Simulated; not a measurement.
# Ni_Al in Al2O3 (R-3c), charge −1

One charge state (−1) of a substitutional impurity in Al2O3 (R-3c), run in a cell of 80 host atoms with 1 Al taken out and 1 Ni put in.

Calculated with an electronic-structure code; plane-wave PAW DFT, PBEsol; relaxation and single points of a defect supercell at fixed charge in a uniform background.

**1. Set-up**

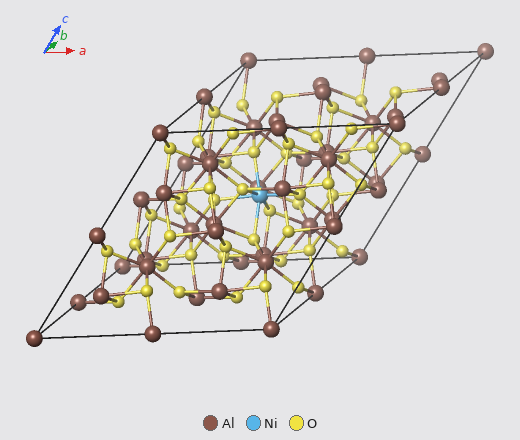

Start, viewed from a free direction; aluminium brown, nickel blue, oxygen yellow. Bonds to atoms that aren't drawn are left out. Some periodic images of atoms are drawn too.

The cell holds 80 atoms: 31 Al, 1 Ni and 48 O. Cell: a = 10.278 Å, b = 10.278 Å, c = 10.278 Å, α = 55.3°, β = 55.3°, γ = 55.3°. It derives from Al2O3 (space group R-3c). Nearest the centre at fractional (0.426, 0.426, 0.426): Ni2 at 0.00 Å, O49 at 1.86 Å, O20 at 1.86 Å, O26 at 1.86 Å, O47 at 1.97 Å, O25 at 1.97 Å, O18 at 1.97 Å, Al1 at 2.66 Å. The cell carries charge −1.

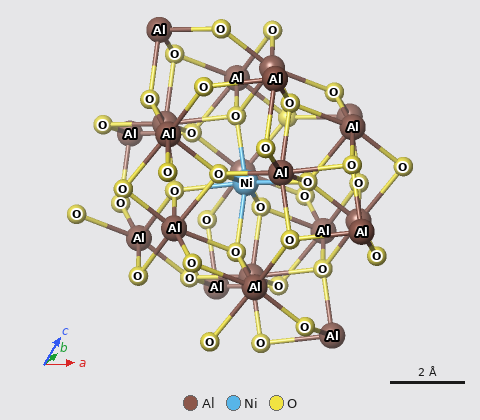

The atoms within 5 Å of the centre.

Known beforehand: the electronic dielectric constant, (3.29, 3.29, 3.26), and the static one, (9.66, 9.66, 11.75), from a response run on this crystal (DFPT, PBEsol) at that run's own cell.

The cell's shortest repeat is 9.5 Å.

The run is spin-polarised, with the moment locked to 2 μB.

**2. Relaxing the atoms, PBEsol**

Each atom starts 0.05 Å or so off its site in a random direction: a symmetric start keeps its symmetry, and would miss off-centre moves and Jahn–Teller distortions. Forces are taken at one point at (¼, ¼, ¼). The cell holds 1 electron more than the neutral one, with a uniform background that keeps it neutral on the whole. The moment is locked at 2 μB to get this spin state; other moments, where tried, are runs of their own.

File qm1_M2.relax/input.yaml:

```yaml
crystal:
  lattice:
    - [4.77330533, 2.75586912, 8.67524507]
    - [-4.77330533, 2.75586912, 8.67524507]
    - [0.0, -5.51173823, 8.67524507]
  atoms:
    - { symbol: Al, position: [0.3239766, 0.3239766, 0.3239766] }
    - { symbol: Ni, position: [0.4260234, 0.4260234, 0.4260234], spin: 2.0 }
    - { symbol: Al, position: [0.0739766, 0.0739766, 0.0739766] }
    - { symbol: Al, position: [0.1760234, 0.1760234, 0.1760234] }
    - { symbol: O, position: [0.22208415, 0.02791585, 0.375] }
    - { symbol: O, position: [0.47208415, 0.125, 0.27791585] }
    - { symbol: O, position: [0.02791585, 0.375, 0.22208415] }
    - { symbol: O, position: [0.375, 0.22208415, 0.02791585] }
    - { symbol: O, position: [0.125, 0.27791585, 0.47208415] }
    - { symbol: O, position: [0.27791585, 0.47208415, 0.125] }
    - { symbol: Al, position: [0.3239766, 0.3239766, 0.8239766] }
    - { symbol: Al, position: [0.4260234, 0.4260234, 0.9260234] }
    - { symbol: Al, position: [0.0739766, 0.0739766, 0.5739766] }
    - { symbol: Al, position: [0.1760234, 0.1760234, 0.6760234] }
    - { symbol: O, position: [0.22208415, 0.02791585, 0.875] }
    - { symbol: O, position: [0.47208415, 0.125, 0.77791585] }
    - { symbol: O, position: [0.02791585, 0.375, 0.72208415] }
    - { symbol: O, position: [0.375, 0.22208415, 0.52791585] }
    - { symbol: O, position: [0.125, 0.27791585, 0.97208415] }
    - { symbol: O, position: [0.27791585, 0.47208415, 0.625] }
    - { symbol: Al, position: [0.3239766, 0.8239766, 0.3239766] }
    - { symbol: Al, position: [0.4260234, 0.9260234, 0.4260234] }
    - { symbol: Al, position: [0.0739766, 0.5739766, 0.0739766] }
    - { symbol: Al, position: [0.1760234, 0.6760234, 0.1760234] }
    - { symbol: O, position: [0.22208415, 0.52791585, 0.375] }
    - { symbol: O, position: [0.47208415, 0.625, 0.27791585] }
    - { symbol: O, position: [0.02791585, 0.875, 0.22208415] }
    - { symbol: O, position: [0.375, 0.72208415, 0.02791585] }
    - { symbol: O, position: [0.125, 0.77791585, 0.47208415] }
    - { symbol: O, position: [0.27791585, 0.97208415, 0.125] }
    - { symbol: Al, position: [0.3239766, 0.8239766, 0.8239766] }
    - { symbol: Al, position: [0.4260234, 0.9260234, 0.9260234] }
    - { symbol: Al, position: [0.0739766, 0.5739766, 0.5739766] }
    - { symbol: Al, position: [0.1760234, 0.6760234, 0.6760234] }
    - { symbol: O, position: [0.22208415, 0.52791585, 0.875] }
    - { symbol: O, position: [0.47208415, 0.625, 0.77791585] }
    - { symbol: O, position: [0.02791585, 0.875, 0.72208415] }
    - { symbol: O, position: [0.375, 0.72208415, 0.52791585] }
    - { symbol: O, position: [0.125, 0.77791585, 0.97208415] }
    - { symbol: O, position: [0.27791585, 0.97208415, 0.625] }
    - { symbol: Al, position: [0.8239766, 0.3239766, 0.3239766] }
    - { symbol: Al, position: [0.9260234, 0.4260234, 0.4260234] }
    - { symbol: Al, position: [0.5739766, 0.0739766, 0.0739766] }
    - { symbol: Al, position: [0.6760234, 0.1760234, 0.1760234] }
    - { symbol: O, position: [0.72208415, 0.02791585, 0.375] }
    - { symbol: O, position: [0.97208415, 0.125, 0.27791585] }
    - { symbol: O, position: [0.52791585, 0.375, 0.22208415] }
    - { symbol: O, position: [0.875, 0.22208415, 0.02791585] }
    - { symbol: O, position: [0.625, 0.27791585, 0.47208415] }
    - { symbol: O, position: [0.77791585, 0.47208415, 0.125] }
    - { symbol: Al, position: [0.8239766, 0.3239766, 0.8239766] }
    - { symbol: Al, position: [0.9260234, 0.4260234, 0.9260234] }
    - { symbol: Al, position: [0.5739766, 0.0739766, 0.5739766] }
    - { symbol: Al, position: [0.6760234, 0.1760234, 0.6760234] }
    - { symbol: O, position: [0.72208415, 0.02791585, 0.875] }
    - { symbol: O, position: [0.97208415, 0.125, 0.77791585] }
    - { symbol: O, position: [0.52791585, 0.375, 0.72208415] }
    - { symbol: O, position: [0.875, 0.22208415, 0.52791585] }
    - { symbol: O, position: [0.625, 0.27791585, 0.97208415] }
    - { symbol: O, position: [0.77791585, 0.47208415, 0.625] }
    - { symbol: Al, position: [0.8239766, 0.8239766, 0.3239766] }
    - { symbol: Al, position: [0.9260234, 0.9260234, 0.4260234] }
    - { symbol: Al, position: [0.5739766, 0.5739766, 0.0739766] }
    - { symbol: Al, position: [0.6760234, 0.6760234, 0.1760234] }
    - { symbol: O, position: [0.72208415, 0.52791585, 0.375] }
    - { symbol: O, position: [0.97208415, 0.625, 0.27791585] }
    - { symbol: O, position: [0.52791585, 0.875, 0.22208415] }
    - { symbol: O, position: [0.875, 0.72208415, 0.02791585] }
    - { symbol: O, position: [0.625, 0.77791585, 0.47208415] }
    - { symbol: O, position: [0.77791585, 0.97208415, 0.125] }
    - { symbol: Al, position: [0.8239766, 0.8239766, 0.8239766] }
    - { symbol: Al, position: [0.9260234, 0.9260234, 0.9260234] }
    - { symbol: Al, position: [0.5739766, 0.5739766, 0.5739766] }
    - { symbol: Al, position: [0.6760234, 0.6760234, 0.6760234] }
    - { symbol: O, position: [0.72208415, 0.52791585, 0.875] }
    - { symbol: O, position: [0.97208415, 0.625, 0.77791585] }
    - { symbol: O, position: [0.52791585, 0.875, 0.72208415] }
    - { symbol: O, position: [0.875, 0.72208415, 0.52791585] }
    - { symbol: O, position: [0.625, 0.77791585, 0.97208415] }
    - { symbol: O, position: [0.77791585, 0.97208415, 0.625] }
  host:
    repeats: [2, 2, 2]
    atoms:
      - { symbol: Al, position: [0.6479532, 0.6479532, 0.6479532] }
      - { symbol: Al, position: [0.8520468, 0.8520468, 0.8520468] }
      # ... 8 more atoms of the perfect host
total_charge: -1
basis:
  ecutwfc: 420
  xc_grid: 2
hamiltonian:
  xc: pbesol
  pseudopotentials: { kind: paw, paw: { folder: soft_1 }, xc_functional: pbe }
kpoints:
  mp_grid: { grid: [1, 1, 1], shift: [0.25, 0.25, 0.25] }
magnetization:
  spin_polarized: true
  initial_magnetization: 2
  spin_locking: { lock_magnetization: hard }
scf:
  occupations: { method: fixed }
  max_iter: 80
output:
  forces: true
  charged_corrections:
    epsilon: [3.29, 3.29, 3.26]
    static_epsilon: [9.66, 9.66, 11.75]
    defect_position: [0.426023, 0.426023, 0.426023]
relax:
  f_tol: 0.02
  max_steps: 80
  random_displacement: { amplitude: 0.05, seed: 1790 }
checkpoint:
  write: "../qm1_M2.relax.run"
  compress: false
  write_wavefunctions: true
  write_every: 100000
```

Run with:

```bash
> dft run input.yaml --threads 4 --pin off --max-ram 15073MiB --backend cpu --events-out ev --progress --plain --runs-dir out
```

Numbers of over 12 decimals in the logs are rounded to 6 here.

Output:

```text
[... repeated set-up lines and file paths are left out, and long positions are rounded to six places ...]
Engine: dft, aarch64-unknown-linux-gnu
Pseudopotentials: kind: paw
Pseudopotential: Al, paw, valence charge 3, recommended cutoff 420 eV (normal), soft_1/Al.paw
Pseudopotential: Ni, paw, valence charge 18, recommended cutoff 420 eV (normal), soft_1/Ni.paw
Pseudopotential: O, paw, valence charge 6, recommended cutoff 420 eV (normal), soft_1/O.paw
Functional definition: PBEsol
  exchange = pbesol_x
  correlation = pbesol_c
Crystal: 80 atoms, lattice volume = 684.717 Å³
Basis set: ecut = 420 eV, 13355 PW (Γ), exchange–correlation on 144×144×144 points (8 copies of the dense FFT grid, shifted against one another)
Bands: 281, of which v1, the nominal top of the filled ones, is band 200 counted from 1 (199 counted from 0)
Symmetry: 1 space group operations
k-points: 1
Non-local potential: Al, projectors of the file, l = 0: 2, l = 1: 2, l = 2: 1
Non-local potential: Ni, projectors of the file, l = 0: 3, l = 1: 2, l = 2: 3, l = 3: 1
Non-local potential: O, projectors of the file, l = 0: 2, l = 1: 2, l = 2: 1
PAW form: soft (Blöchl's): semilocal exchange-correlation on the pseudo side does not see the compensation charge
PAW frozen core: Al, regenerated for the run's functional, and the local potential with it (the file was generated under x = pbe(κ = 0.804, μ = 0.219515), c = pbe(β = 0.066725))
PAW frozen core: Ni, regenerated for the run's functional, and the local potential with it (the file was generated under x = pbe(κ = 0.804, μ = 0.219515), c = pbe(β = 0.066725))
PAW frozen core: O, regenerated for the run's functional, and the local potential with it (the file was generated under x = pbe(κ = 0.804, μ = 0.219515), c = pbe(β = 0.066725))
PAW one-centre angular grid: Al, 110 points (default); XC on 64 Gauss nodes
PAW one-centre angular grid: Ni, 590 points (default); XC on 64 Gauss nodes
PAW one-centre angular grid: O, 110 points (default); XC on 64 Gauss nodes
Initial density: superposition of atomic densities (chi_scale 0.1, normalization cell, long waves kept (reshape's long-wave potential 0.52 eV rms))
Starting moments: Σ|m| = 2 μB on 1 of 80 sites
Initial wavefunctions: pseudopotential atomic-orbital guess
Functional: x = pbesol(κ = 0.804, μ = 0.123457), c = pbesol(β = 0.046)
SCF iter   1: F=—  HF=-49136.933768 eV  |F-HF|=—  |Δ(HF+E_count)|=         —  Δρ=1.13e-1 (↑6.26e-2 ↓1.13e-1)  dr2=2.02e2  dr2_m=8.28e0  M=2.000 μB ∫|m|=2.090 μB  β_m=0.30  ethr=3.10e-3  ⟨swp⟩=5.5  Hψ=1689  notcnv=0  defer=156
preconditioner: auto → Resta (q_TF=auto, 2.494 Å⁻¹)  ε∞=3.4  [insulator: Δε(μ)=0.076 eV  Ē_g=18.153 eV  n_scr=174 (ndim 8)  ℏωp=28.1 eV  f_vac=0.000  ε∞_Penn≈3.4]
spin=Collinear: Resta preconditioning applied to the charge; magnetization (m = ρ↑ − ρ↓) channel mixes plain (no charge-response kernel on spin).
SCF iter   2: F=—  HF=-49100.331725 eV  |F-HF|=—  |Δ(HF+E_count)|=    3.66e1  Δρ=3.54e-2 (↑2.97e-2 ↓3.54e-2)  dr2=2.55e1  dr2_m=4.71e-1  M=2.000 μB ∫|m|=2.110 μB  β_m=0.32  ethr=3.10e-3  ⟨swp⟩=4.0  Hψ=1400  notcnv=0  defer=158
SCF iter   3: F=—  HF=-49094.515589 eV  |F-HF|=—  |Δ(HF+E_count)|=    5.82e0  Δρ=1.96e-2 (↑1.82e-2 ↓1.96e-2)  dr2=8.61e0  dr2_m=1.57e-1  M=2.000 μB ∫|m|=2.100 μB  β_m=0.44  ethr=3.10e-3  ⟨swp⟩=2.5  Hψ=989  notcnv=0  defer=157
SCF iter   4: F=—  HF=-49092.802621 eV  |F-HF|=—  |Δ(HF+E_count)|=    1.71e0  Δρ=1.27e-2 (↑8.56e-3 ↓1.27e-2)  dr2=1.38e0  dr2_m=1.07e-1  M=2.000 μB ∫|m|=2.113 μB  β_m=0.57  ethr=2.15e-3  ⟨swp⟩=3.0  Hψ=981  notcnv=0  defer=158
SCF iter   5: F=—  HF=-49092.818127 eV  |F-HF|=—  |Δ(HF+E_count)|=   1.55e-2  Δρ=4.74e-3 (↑3.24e-3 ↓4.74e-3)  dr2=2.71e-1  dr2_m=1.55e-2  M=2.000 μB ∫|m|=2.114 μB  β_m=0.58  ethr=3.45e-4  ⟨swp⟩=2.5  Hψ=984  notcnv=0  defer=158
SCF iter   6: F=—  HF=-49092.786170 eV  |F-HF|=—  |Δ(HF+E_count)|=   3.20e-2  Δρ=2.54e-3 (↑8.32e-4 ↓2.54e-3)  dr2=6.14e-2  dr2_m=5.84e-3  M=2.000 μB ∫|m|=2.113 μB  β_m=0.63  ethr=6.78e-5  ⟨swp⟩=2.5  Hψ=811  notcnv=0  defer=158
SCF iter   7: F=—  HF=-49092.777524 eV  |F-HF|=—  |Δ(HF+E_count)|=   8.65e-3  Δρ=3.88e-4 (↑3.28e-4 ↓3.88e-4)  dr2=1.59e-3  dr2_m=3.99e-4  M=2.000 μB ∫|m|=2.110 μB  β_m=0.79  ethr=1.54e-5  ⟨swp⟩=2.5  Hψ=817  notcnv=0  defer=158
SCF iter   8: F=—  HF=-49092.779183 eV  |F-HF|=—  |Δ(HF+E_count)|=   1.66e-3  Δρ=2.33e-4 (↑1.97e-4 ↓2.33e-4)  dr2=8.18e-4  dr2_m=4.12e-5  M=2.000 μB ∫|m|=2.110 μB  β_m=0.75  ethr=3.98e-7  ⟨swp⟩=2.0  Hψ=980  notcnv=0  defer=158
SCF iter   9: F=—  HF=-49092.779115 eV  |F-HF|=—  |Δ(HF+E_count)|=   6.79e-5  Δρ=6.96e-5 (↑5.06e-5 ↓6.96e-5)  dr2=7.55e-5  dr2_m=5.29e-6  M=2.000 μB ∫|m|=2.110 μB  β_m=0.73  ethr=2.05e-7  ⟨swp⟩=2.0  Hψ=774  notcnv=0  defer=158
SCF iter  10: F=-49092.779109 eV  HF=-49092.779110 eV  |F-HF|=1.40e-6  |Δ(HF+E_count)|=   4.46e-6  Δρ=2.41e-5 (↑1.90e-5 ↓2.41e-5)  dr2=8.17e-6  dr2_m=2.16e-7  M=2.000 μB ∫|m|=2.110 μB  ethr=2.50e-9  ⟨swp⟩=2.0  Hψ=1650  notcnv=0
SCF 1 converged in 10 iterations: F = -49092.779109 eV  dr2 = 8.17e-6
  greatest PAW one-centre occupation: 1.002 electrons in one spin orbital (limit 2), on the Ni atom at site 1 (counted from 0), in its partial waves of l = 1
relax step   1: F+E_penalty+E_count = -49092.77910910 eV  Δ(F+E_penalty+E_count) = +0.000e0 eV  max|allowed force component| = 2.432e0 eV/Å  Δτ_max = 0.0000 Å  (10 SCF iters, dr2 threshold 1.00e-5 eV, accepted)
[... the SCF cycles and remarks between the steps are left out from here to the last step ...]
relax step   2: F+E_penalty+E_count = -49094.55304839 eV  Δ(F+E_penalty+E_count) = -1.774e0 eV  max|allowed force component| = 1.305e0 eV/Å  Δτ_max = 0.0754 Å  (6 SCF iters, dr2 threshold 1.00e-4 eV, accepted)
relax step   3: F+E_penalty+E_count = -49095.42761689 eV  Δ(F+E_penalty+E_count) = -8.746e-1 eV  max|allowed force component| = 1.070e-1 eV/Å  Δτ_max = 0.0730 Å  (6 SCF iters, dr2 threshold 1.00e-4 eV, accepted)
relax step   4: F+E_penalty+E_count = -49095.43565124 eV  Δ(F+E_penalty+E_count) = -8.034e-3 eV  max|allowed force component| = 4.122e-2 eV/Å  Δτ_max = 0.0096 Å  (6 SCF iters, dr2 threshold 7.15e-7 eV, accepted)
SCF iter   1: F=—  HF=-49095.435754 eV  |F-HF|=—  |Δ(HF+E_count)|=         —  Δρ=1.79e-4 (↑9.69e-5 ↓1.79e-4)  dr2=3.10e-4  dr2_m=3.34e-5  M=2.000 μB ∫|m|=2.115 μB  β_m=0.30  ethr=3.48e-7  ⟨swp⟩=4.0  Hψ=1100  notcnv=0  defer=158
SCF iter   2: F=—  HF=-49095.435682 eV  |F-HF|=—  |Δ(HF+E_count)|=   7.22e-5  Δρ=1.22e-4 (↑6.47e-5 ↓1.22e-4)  dr2=1.51e-4  dr2_m=1.62e-5  M=2.000 μB ∫|m|=2.115 μB  β_m=0.62  ethr=7.76e-8  ⟨swp⟩=2.0  Hψ=586  notcnv=0  defer=154
SCF iter   3: F=—  HF=-49095.435633 eV  |F-HF|=—  |Δ(HF+E_count)|=   4.90e-5  Δρ=1.61e-5 (↑1.36e-5 ↓1.61e-5)  dr2=5.19e-6  dr2_m=4.66e-8  M=2.000 μB ∫|m|=2.115 μB  β_m=0.73  ethr=3.78e-8  ⟨swp⟩=2.0  Hψ=813  notcnv=0  defer=151
SCF iter   4: F=—  HF=-49095.436154 eV  |F-HF|=—  |Δ(HF+E_count)|=   5.21e-4  Δρ=2.03e-5 (↑1.16e-5 ↓2.03e-5)  dr2=4.45e-6  dr2_m=1.60e-7  M=2.000 μB ∫|m|=2.115 μB  β_m=0.64  ethr=1.30e-9  ⟨swp⟩=3.0  Hψ=815  notcnv=0  defer=151
SCF iter   5: F=—  HF=-49095.436153 eV  |F-HF|=—  |Δ(HF+E_count)|=   8.84e-7  Δρ=7.65e-6 (↑4.59e-6 ↓7.65e-6)  dr2=6.39e-7  dr2_m=2.19e-8  M=2.000 μB ∫|m|=2.115 μB  β_m=0.55  ethr=1.11e-9  ⟨swp⟩=3.0  Hψ=815  notcnv=0  defer=151
SCF iter   6: F=-49095.436153 eV  HF=-49095.436153 eV  |F-HF|=1.77e-9  |Δ(HF+E_count)|=   1.35e-7  Δρ=1.50e-6 (↑1.09e-6 ↓1.50e-6)  dr2=2.73e-8  dr2_m=9.92e-10  M=2.000 μB ∫|m|=2.115 μB  ethr=2.50e-11  ⟨swp⟩=2.5  Hψ=1527  notcnv=0
SCF 5 converged in 6 iterations: F = -49095.436153 eV  dr2 = 2.73e-8
relax step   5: F+E_penalty+E_count = -49095.43615292 eV  Δ(F+E_penalty+E_count) = -5.017e-4 eV  max|allowed force component| = 4.100e-3 eV/Å  Δτ_max = 0.0021 Å  (6 SCF iters, accepted)
NSCF: frozen V_eff on 1 k-points
the band table was solved once a step of the walk had ended and its energy, with any forces and stress, was formed, with the checks that follow a solve (2877 applications of the Hamiltonian). They found nothing against the state; [...]
SCF converged after 6 iterations
Stability checked in part: among states of this total moment the steps that led to this state did not find it unstable. No probe was made; neither looks for a lower state of another moment (fixed_total_moment; see scf.lower_state_search)
Magnetization: 2.0000 μB (201.0000 up, 199.0000 down)
Absolute magnetization: 2.1112 μB (∫|ρ↑−ρ↓|, with the PAW one-centre terms)
Spin contamination: 0.0027 ħ² per cell (⟨S²⟩ above its minimum at these occupations)
Per-site moments (μB) at R_I (Å): [(-0.000599353, 0.779370), (1.513518, 0.812108), (2.010931326425425e-5, 0.767213), [... 77 left out ...]
Free energy (F): -49095.436153 eV
Harris-Foulkes:  -49095.436153 eV  (|F-HF|=1.77e-9)
Internal energy: -49095.436153 eV  (E = F + TS)
E sigma→0 (E₀):  -49095.436153 eV
Fermi energy:    9.679983 (↑ 9.679983, ↓ 9.634482) eV
--- Per-component energies (eV) ---
  E_band       = 60.490595
  E_kinetic    = 9417.195705
  E_local      = -20802.548185  (includes V_loc(G=0)·N_el)
  E_nonlocal   = 2713.154254
  E_hartree    = 8547.206032
  E_xc         = -4760.981228
  E_vxc        = -5538.336744  (∫ρ·V_xc dr)
  E_paw        = -23348.526552  (= ΣΔE_a)
  E_vpaw       = -2823.431426  (= ΣTr[D̂ρ^β])
  E_aug_tail   = 0.038990  (compensation charges beyond the density's cutoff)
  E_ewald      = -20863.459588
  E_core_change = 2.484420  (= ΣΔE_core)
  E_smearing   = -0.000000  (= −TS)
  E_closure    = 0.000000  (closes the sum)
  E_deformation_potential = -18.628271  (in the stress; not in F)
  Σ components = -49095.436153   (vs F -49095.436153, Δ=0.00e0)
--- Forces (eV/Å), atoms counted from 1 ---
  atom   1  Al     0.00031029    -0.00036268     0.00164044
  atom   2  Ni    -0.00066927     0.00053928    -0.00409804
  [... 15 atoms left out ...]
  atom  18  O      0.00061479    -0.00122525     0.00119445
  [... 1 atom left out ...]
  atom  20  O      0.00136232     0.00198973     0.00285864
  [... 4 atoms left out ...]
  atom  25  O     -0.00100976    -0.00013785     0.00078689
  atom  26  O      0.00077734    -0.00116234     0.00213478
  [... 20 atoms left out ...]
  atom  47  O      0.00012935     0.00117543     0.00181288
  [... 1 atom left out ...]
  atom  49  O     -0.00136211     0.00010242     0.00356826
  [... 3 atoms left out ...]
  atom  53  Al    -0.00131750     0.00079666    -0.00090764
  [... 9 atoms left out ...]
  atom  63  Al    -0.00050489    -0.00111839    -0.00094878
  [... 17 atoms left out ...]
  max |Σ_I F_I| component: 1.70e-4 eV/Å
--- Charged-cell corrections in eV (Makov–Payne, q = -1.000 e, ε = [9.660, 9.660, 11.750]) ---
  F (periodic)     = -49095.436153  (uncorrected; the corrections below are reported, never added to it)
  E_corr1          = +0.228800  (monopole, q²α_M/2ε̄L, of the cell on which ε is isotropic)
  F Makov-Payne    = -49095.207353  (F + E_corr1; no measured alignment; for a localised charge, not one spread in a band: unchecked)
  no potential alignment in this run, which stands beside a crystal: run the host's input off dft write-host-input, and read the two finished runs by dft place-levels (neither reads a slab, a wire or a sheet, whose cell leaves a vacuum)
--- Band table (eV) ---
  k-point 0 ↑: bands = ["-93.6596", "-54.2273", "-54.2272", "-54.1637", [... 273 left out ...] "20.7444", "20.7584", "20.7852", "20.8125"]
  k-point 0 ↓: bands = ["-91.6897", "-52.2952", "-52.2952", "-52.2721", [... 273 left out ...] "20.7484", "20.7667", "20.7972", "20.8211"]
--- Relaxed structure (5 steps of the walk, 5 accepted, 0 SCFs on fresh bases) ---
  F+E_penalty+E_count = -49095.43615292 eV   max|allowed force component| = 4.100e-3 eV/Å
  atoms:
    - { symbol: Al, position: [0.326018, 0.326660, 0.326198] }
    - { symbol: Ni, position: [0.426293, 0.426928, 0.426483] }
    [... 15 atoms left out ...]
    - { symbol: O, position: [0.373878, 0.213123, 0.530500] }
    [... 1 atom left out ...]
    - { symbol: O, position: [0.266678, 0.475597, 0.636755] }
    [... 4 atoms left out ...]
    - { symbol: O, position: [0.212483, 0.530965, 0.374058] }
    - { symbol: O, position: [0.474960, 0.637204, 0.266873] }
    [... 20 atoms left out ...]
    - { symbol: O, position: [0.530320, 0.374516, 0.212661] }
    [... 1 atom left out ...]
    - { symbol: O, position: [0.636562, 0.267326, 0.475136] }
    [... 3 atoms left out ...]
    - { symbol: Al, position: [0.572491, 0.078989, 0.571812] }
    [... 9 atoms left out ...]
    - { symbol: Al, position: [0.571631, 0.573125, 0.078538] }
    [... 17 atoms left out ...]
```

Elapsed: 1.9 min, on 4 threads of Arm Neoverse V1, shared host; peak memory 2.4 GiB.

[end of part 1 of 2]

[Logs are printed without paths, hosts, clocks, repeated set-up lines and the standing remarks that a program may print on its own settings, such as how far it seeks lower states.]

[Hosts, paths, dates, database ids (printed as entryN), source tags and the programs' standing remarks are cut or masked in the printed files.]

[A defect's name tells the site on which it was built; relaxed atoms can leave that site.]

[For some hosts the program warned that the k-mesh of the response run may be too coarse for force constants and the static dielectric constant; such warnings are not shown here.]
